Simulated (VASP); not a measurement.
# Electronic density of states of ZrC

ZrC, cubic, space group Fm3̄m (No. 225), a = 4.713 Å. Calculated in VASP with the r²SCAN functional (a plane-wave cutoff of 520 eV and 17 × 17 × 17 k-points). The cell was relaxed with r²SCAN. Zero is the Fermi level.

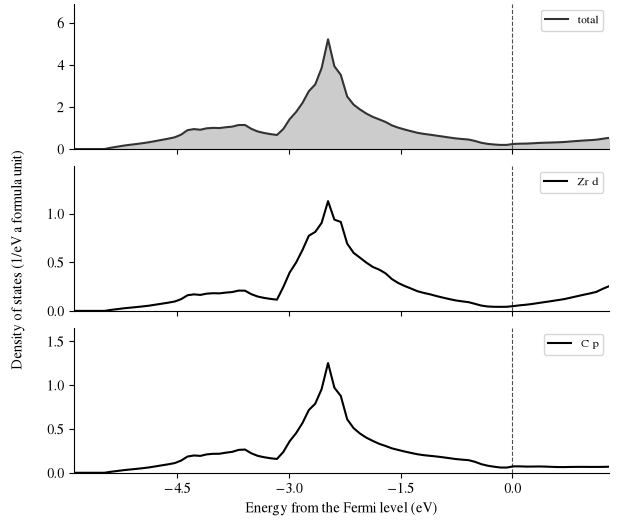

The density of states at the Fermi level is 0.24 per eV and formula unit. That is little: over the 2 eV below, the mean is 0.72, so the Fermi level sits in a dip. By $\gamma = \pi^2 k_B^2 N(E_F)/3$ this means an electronic heat capacity of 0.56 mJ/(mol K²) times the temperature, before electron–phonon coupling raises it. From about −5.4 eV up to zero the filled states follow one another without a break and hold 6 electrons a formula unit. The run's other 10 electrons a formula unit lie deeper. The curves by orbital count only what lies inside spheres round the atoms.

Run time: 4.7 min on 2 MPI ranks of Intel Xeon Platinum 8175M at 2.50GHz (Skylake/Cascade Lake), shared host (VASP, SCF and DOS, r2SCAN, ZrC, 2 atoms, k-mesh 17×17×17, cutoff 520 eV).
